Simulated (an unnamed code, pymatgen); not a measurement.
# Which functional gets the lattice constants of LiTaO₃ right?

LiTaO₃ in the trigonal space group R3c, a = 5.154 Å and c = 13.783 Å, as measured (doi:10.1107/S010876819600777X). The cell and the atoms were relaxed at zero pressure with eight functionals in the unnamed code.

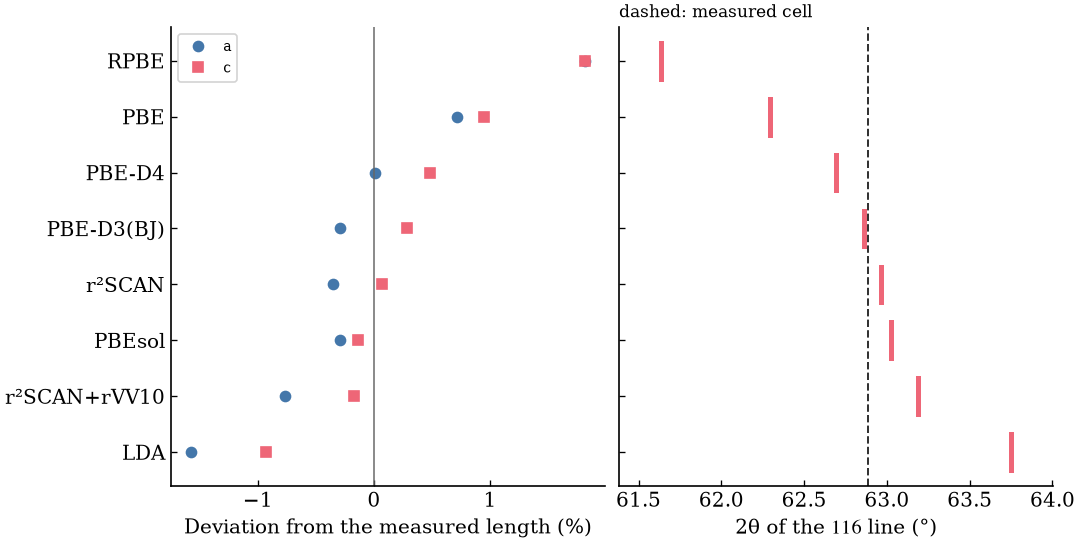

PBE-D3(BJ) comes closest to the measured volume (−0.3 %); LDA gives the smallest cell (−4.0 %) and RPBE the largest (+5.5 %). LDA, PBEsol and PBE follow in their usual order: LDA binds most strongly, PBE least. The dispersion correction in PBE-D3(BJ) makes the cell's volume 2.6 % smaller than with PBE alone. In a powder pattern that matters: with Co Kα₁ radiation (1.7890 Å) the (116) line stands at 62.88° for the measured cell and between 61.64° and 63.75° for the computed ones. The computed cells leave out thermal expansion and zero-point motion, which usually make a real cell slightly larger; it was measured at 293 K.

| functional | a (Å) | c (Å) | volume (%) |
| --- | --- | --- | --- |
| measured | 5.154 | 13.783 |  |
| LDA | 5.073 | 13.654 | −4.0 |
| r²SCAN+rVV10 | 5.115 | 13.759 | −1.7 |
| PBEsol | 5.139 | 13.764 | −0.7 |
| r²SCAN | 5.136 | 13.793 | −0.6 |
| PBE-D3(BJ) | 5.139 | 13.823 | −0.3 |
| PBE-D4 | 5.154 | 13.850 | +0.5 |
| PBE | 5.191 | 13.914 | +2.4 |
| RPBE | 5.247 | 14.034 | +5.5 |

Run times and hardware (LiTaO3), all on 8 threads of Arm Neoverse V1, shared host:

| program | run | level | atoms | k-mesh | cutoff | wall time |
| --- | --- | --- | --- | --- | --- | --- |
| pymatgen | X-ray powder pattern | – | – | – | – | 2.8 s |
| unnamed code | cell relaxation | PBE | 10 | 6×6×6 | 420 eV | 22 s |
| unnamed code | cell relaxation | LDA | 10 | 6×6×6 | 420 eV | 20 s |
| unnamed code | cell relaxation | PBEsol | 10 | 6×6×6 | 420 eV | 18 s |
| unnamed code | cell relaxation | PBE-D3(BJ) | 10 | 6×6×6 | 420 eV | 14 s |
| unnamed code | cell relaxation | PBE-D4 | 10 | 6×6×6 | 420 eV | 19 s |
| unnamed code | cell relaxation | RPBE | 10 | 6×6×6 | 420 eV | 27 s |
| unnamed code | cell relaxation | r2SCAN | 10 | 6×6×6 | 500 eV | 25 s |
| unnamed code | cell relaxation | r2SCAN+rVV10 | 10 | 6×6×6 | 500 eV | 26 s |
